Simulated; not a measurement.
# LaRhO3 (Pnma): spin-orbit coupling beyond the local functionals

How far does spin-orbit coupling move the gap of LaRhO3 (Pnma)?

Program: the unnamed code. Level of theory: density functionals with and without spin-orbit coupling, plane waves, PAW. Results are calculated unless marked as measured.

## (1) The starting structure

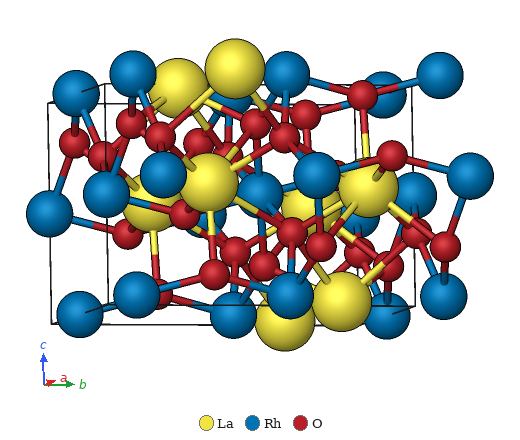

The cell as given, slightly off an axis (lanthanum yellow, rhodium blue, oxygen red). 2×1×1 cells are drawn. Some periodic images of atoms are drawn too.

The cell and positions come from the Crystallography Open Database and are kept as given unless a step says otherwise. Spin-orbit coupling is left out unless a step names it. The default PAW set here is soft_2. Its files were made with PBE.

## (2) HSE06, 2×2×2 mesh

This step: DFT, HSE06, plane waves, PAW.

input.yaml reads:

```yaml
crystal:
  lattice:
    - [5.7005, 0.0, 0.0]
    - [0.0, 7.8968, 0.0]
    - [0.0, 0.0, 5.5242]
  atoms:
    - { symbol: La, position: [0.44296, 0.25, 0.51397] }
    - { symbol: La, position: [0.05704, 0.75, 0.01397] }
    - { symbol: La, position: [0.94296, 0.25, 0.98603] }
    - { symbol: La, position: [0.55704, 0.75, 0.48603] }
    - { symbol: Rh, position: [0.0, 0.0, 0.5] }
    - { symbol: Rh, position: [0.5, 0.0, 0.0] }
    - { symbol: Rh, position: [0.5, 0.5, 0.0] }
    - { symbol: Rh, position: [0.0, 0.5, 0.5] }
    - { symbol: O, position: [0.2022, 0.0475, 0.803] }
    - { symbol: O, position: [0.2978, 0.9525, 0.303] }
    - { symbol: O, position: [0.7022, 0.4525, 0.697] }
    - { symbol: O, position: [0.7978, 0.5475, 0.197] }
    - { symbol: O, position: [0.7978, 0.9525, 0.197] }
    - { symbol: O, position: [0.7022, 0.0475, 0.697] }
    - { symbol: O, position: [0.2978, 0.5475, 0.303] }
    - { symbol: O, position: [0.2022, 0.4525, 0.803] }
    - { symbol: O, position: [0.0204, 0.25, 0.4082] }
    - { symbol: O, position: [0.4796, 0.75, 0.9082] }
    - { symbol: O, position: [0.5204, 0.25, 0.0918] }
    - { symbol: O, position: [0.9796, 0.75, 0.5918] }
kpoints:
  mp_grid: { grid: [2, 2, 2] }
  band_path:
    path:
      - [0.0, 0.0, 0.0]
      - [0.5, 0.0, 0.0]
      - [0.5, 0.5, 0.0]
      - [0.0, 0.5, 0.0]
      - [0.0, 0.0, 0.5]
      - [0.5, 0.0, 0.5]
      - [0.5, 0.5, 0.5]
      - [0.0, 0.5, 0.5]
      - [0.0, 0.3, 0.0]
    npoints: 1
hamiltonian:
  xc: hse06
scf:
  occupations: { method: fixed }
  n_extra_bands: 10
output:
  eigenvalues: true
```

Command:

```console
dft run input.yaml --threads 24 --pin off --max-ram 82944MiB --backend cuda --events-out ev --progress --plain --runs-dir out --devices 1 --max-vram 78GiB
```

Numbers of over 12 decimals in the logs are rounded to 6 here.

Output:

```text
scf.n_extra_bands = 10 over 92 filled bands (N_el = 184.0): the run solves 102 bands
exact exchange: scf.exx.singularity resolves to wigner_seitz, which cuts the screened interaction at the faces of the exchange supercell's Wigner-Seitz cell, so that each pair interacts once, at the shortest of its separations (the periodic images that this leaves out come, for a point-like exchange hole, to about 0.001 eV on a filled level). The cut falls within the interaction's reach, and what an exchange supercel [...]
GPUs: using 1 of 1 available (devices: 1).
Engine: dft, aarch64-unknown-linux-gnu
Pseudopotentials: kind: paw
Pseudopotential: La, paw, valence charge 11, recommended cutoff 420 eV (normal), La.paw
Pseudopotential: Rh, paw, valence charge 17, recommended cutoff 420 eV (normal), Rh.paw
Pseudopotential: O, paw, valence charge 6, recommended cutoff 420 eV (normal), O.paw
Functional definition: HSE06
  parameter a = 0.25
  parameter omega = 0.11/bohr
  exchange = pbe_x - a*pbe_x_sr(omega) + a*exact_x_sr(omega)
  correlation = pbe_c
davidson cushion auto → on  (no smearing: the cushion is to keep the highest requested band from converging to the state above it; pin scf.eigensolver.cushion to override)
[...]
Crystal: 20 atoms, lattice volume = 248.676 Å³
Basis set: ecut = 420 eV, 4875 PW (Γ)
Bands: 102, of which v1, the nominal top of the filled ones, is band 92 counted from 1 (91 counted from 0)
Symmetry: 8 space group operations
Space group: Pnma (ITA 62), of the structure as read, at distance tolerance 6.3e-5 Å
k-points: 8
Non-local potential: La, projectors of the file, l = 0: 3, l = 1: 2, l = 2: 2, l = 3: 3
Non-local potential: Rh, projectors of the file, l = 0: 3, l = 1: 2, l = 2: 2, l = 3: 1
Non-local potential: O, projectors of the file, l = 0: 2, l = 1: 2, l = 2: 1
PAW form: soft (Blöchl's): semilocal exchange-correlation on the pseudo side does not see the compensation charge
PAW frozen core: La, regenerated for the run's functional, and the local potential with it (the file was generated under x = pbe(κ = 0.804, μ = 0.219515), c = pbe(β = 0.066725))
PAW frozen core: Rh, regenerated for the run's functional, and the local potential with it (the file was generated under x = pbe(κ = 0.804, μ = 0.219515), c = pbe(β = 0.066725))
PAW frozen core: O, regenerated for the run's functional, and the local potential with it (the file was generated under x = pbe(κ = 0.804, μ = 0.219515), c = pbe(β = 0.066725))
PAW one-centre angular grid: La, 590 points (default); XC on 64 Gauss nodes
PAW one-centre angular grid: Rh, 590 points (default); XC on 64 Gauss nodes
PAW one-centre angular grid: O, 110 points (default); XC on 96 Gauss nodes
Initial density: superposition of atomic densities (neutral atoms: chi_scale 0, normalization atom), corrected by the library's trained network
Initial wavefunctions: pseudopotential atomic-orbital guess
[...]
Functional: x = pbe(κ = 0.804, μ = 0.219515), c = pbe(β = 0.066725), warm-up for x = pbe(κ = 0.804, μ = 0.219515) + 0.25 (exact − pbe) at short range (hse, ω = 0.207870 Å⁻¹), c = pbe(β = 0.066725); HSE06 as pw.x's `hse` composes it (authors' and Libxc's form: `xc: wpbeh`)
[...]
hybrid outer 1: dexx = +4.552e-1 eV, tail = 1.70e-3 eV
[...]
SCF 3 converged in 8 iterations: F = -57458.935186 eV  dr2 = 1.64e-8
hybrid outer 2: dexx = +3.097e-4 eV, tail = 2.06e-6 eV, Δε = 1.75e-2 eV (about 6.49e-4 eV left of the loop's levels)
[...]
SCF 4 converged in 2 iterations: F = -57458.935206 eV  dr2 = 8.95e-8
hybrid outer 3: dexx = +2.640e-7 eV, tail = 1.97e-7 eV, Δε = 7.45e-4 eV (about 2.73e-4 eV left of the loop's levels)
[...]
E sigma→0 (E₀):  -57458.935206 eV
Fermi energy:    12.747754 eV
--- Per-component energies (eV) ---
  E_band       = -960.655286
  E_kinetic    = 5176.437463
  E_local      = -13721.856380  (includes V_loc(G=0)·N_el)
  E_nonlocal   = 2358.843681
  E_hartree    = 5103.173350
  E_xc         = -1870.552901
  E_vxc        = -2256.436654  (∫ρ·V_xc dr)
  E_exx        = -572.723320  (= α·E_x^exact, valence–valence)
  E_paw        = -37824.852387  (= ΣΔE_a)
  E_vpaw       = -1578.562083  (= ΣTr[D̂ρ^β])
  E_aug_tail   = 0.034007  (compensation charges beyond the density's cutoff)
  E_ewald      = -16104.363323
  E_core_change = -3.075396  (= ΣΔE_core)
  E_smearing   = -0.000000  (= −TS)
  E_closure    = -0.000000  (closes the sum)
  Σ components = -57458.935206   (vs F -57458.935206, Δ=0.00e0)
--- Band table (eV; the first three rows and the last of 8) ---
  k-point 0: bands = ["-70.1502", "-70.1501", "-70.1500", "-70.1499", "-36.6701", "-36.6699", "-36.6655", "-36.6654", "-36.6526", "-36.6517", "-36.6493", "-36.6486", "-36.6313", "-36.6290", "-36.6289", "-36.6269", "-20.3930", "-20.3237", "-20.2487", "-20.2011", "-8.1228", "-7.5889", "-7.5059", "-7.5004", "-7.4195", "-7.3971", "-7.0329", "-7.0263", "-6.8511", "-6.8050", "-6.6256", "-6.5738", "-3.1610", "-3.1114", "-3. [...]
  k-point 1: bands = ["-70.1501", "-70.1501", "-70.1500", "-70.1500", "-36.6698", "-36.6698", "-36.6653", "-36.6653", "-36.6507", "-36.6507", "-36.6500", "-36.6500", "-36.6303", "-36.6303", "-36.6281", "-36.6281", "-20.3214", "-20.3214", "-20.2582", "-20.2582", "-7.8923", "-7.8923", "-7.5927", "-7.5927", "-7.3071", "-7.3071", "-7.0491", "-7.0491", "-6.9258", "-6.9258", "-6.7487", "-6.7487", "-3.0074", "-3.0074", "-2. [...]
  k-point 2: bands = ["-70.1501", "-70.1501", "-70.1499", "-70.1499", "-36.6677", "-36.6677", "-36.6676", "-36.6676", "-36.6522", "-36.6522", "-36.6489", "-36.6489", "-36.6301", "-36.6301", "-36.6280", "-36.6280", "-20.3586", "-20.3586", "-20.2250", "-20.2250", "-7.8017", "-7.8017", "-7.4816", "-7.4816", "-7.4506", "-7.4506", "-7.0222", "-7.0222", "-6.7750", "-6.7750", "-6.7400", "-6.7400", "-3.0811", "-3.0811", "-3. [...]
  k-point 7: bands = ["-70.1500", "-70.1500", "-70.1500", "-70.1500", "-36.6677", "-36.6677", "-36.6677", "-36.6677", "-36.6506", "-36.6506", "-36.6506", "-36.6506", "-36.6289", "-36.6289", "-36.6289", "-36.6289", "-20.2881", "-20.2881", "-20.2881", "-20.2881", "-7.9458", "-7.9458", "-7.9458", "-7.9458", "-7.0676", "-7.0676", "-7.0676", "-7.0676", "-6.7659", "-6.7659", "-6.7659", "-6.7659", "-2.8740", "-2.8740", "-2. [...]
```

Wall time 14 s (1 × NVIDIA GB200 (shared by 2 runs) with 24 threads of Arm Neoverse V2, shared host); peak memory 1.7 GiB; 96 s of CPU time.

This step gave:

| Property | Result |
| --- | --- |
| gap | 2.126 eV |
| valence top at | Γ |
| conduction bottom at | Γ |
| least direct gap | 2.126 eV |
| exact-exchange fraction | 0.25 |

The gap is direct, at Γ.

## (3) HSE06+SOC, 2×2×2 mesh

The many-body steps leave out spin-orbit coupling, so its effect is taken from a two-component run, with twice the bands.

This step: DFT, HSE06 with spin-orbit coupling, plane waves, PAW.

input.yaml: that of step 2 with these lines changed.

```diff
@@ -43,4 +43,7 @@
 scf:
-  occupations: { method: fixed }
-  n_extra_bands: 10
+  occupations: { method: fermi_dirac, width: 0.02 }
+  n_extra_bands: 20
+magnetization:
+  noncollinear: true
+  spin_orbit: true
 output:
```

Output:

```text
[...]
GPUs: using 1 of 1 available (devices: 1).
[...]
non-collinear run that drives no moment, with spin-orbit: no starting moment large enough to seed its density (crystal.atoms[].spin), no starting occupations that ask for one, no magnetisation constraint and no magnetic field, so the semilocal B_xc is pinned to zero
[...]
Crystal: 20 atoms, lattice volume = 248.676 Å³
Basis set: ecut = 420 eV, 4875 PW (Γ)
Bands: 204, of which v1, the nominal top of the filled ones, is band 184 counted from 1 (183 counted from 0)
Symmetry: 8 space group operations + 8 with time reversal
[...]
k-points: 8
Projection manifold: j_resolved (fully-relativistic pseudo-atomic orbitals)
[...]
hybrid outer 1: dexx = +4.631e-1 eV, tail = 2.16e-3 eV
[...]
SCF 3 converged in 7 iterations: F = -57449.039839 eV  dr2 = 7.77e-9
[...]
SCF 4 converged in 2 iterations: F = -57449.039841 eV  dr2 = 6.15e-8
[...]
```

Elapsed: 49 s, on 1 × NVIDIA GB200 (shared by 2 runs) with 24 threads; peak memory 3.9 GiB; 8.7 min of CPU time.

Numbers from this step:

| Quantity | Value |
| --- | --- |
| gap | 2.109 eV |
| valence top at | Γ |
| conduction bottom at | Γ |
| least direct gap | 2.109 eV |
| exact-exchange fraction | 0.25 |

The gap stands −0.02 eV against HSE06.

## (4) Together

Times are wall times on 1 × NVIDIA GB200 (shared by 2 runs) with 24 threads of Arm Neoverse V2, shared host, good to a factor of about two.

| level | gap (eV) | with coupling (eV) | change (eV) | time | with coupling |
| --- | --- | --- | --- | --- | --- |
| HSE06 | 2.13 | 2.11 | −0.02 | 14 s | 49 s |

## (5) Results

| Property | Result |
| --- | --- |
| HSE06 | 2.13 eV |
| HSE06+SOC | 2.11 eV |

**Reading.** Spin-orbit coupling changes the gap by −0.02 eV and the least direct gap by −0.02 eV. The runs have no spin polarisation. For a closed low-spin shell that is the natural state; where a d or f shell is open it is a constraint, and the gap is then not the crystal's own.

[Paths, hosts, dates, memory and timing lines, banners, echoed tables and standing remarks are left out of the program output.]

[Logs are printed without paths, hosts, clocks, repeated set-up lines and the standing remarks that a program may print on its own settings, such as how far it seeks lower states.]

[Runs of the session that timed out or met a known fault of the program may be left out.]

[Cells called generated may have been cut or substituted from an entry of the Crystallography Open Database or the Materials Project.]

[Hosts, paths, dates, database ids (printed as entryN), source tags and the programs' standing remarks are cut or masked in the printed files.]
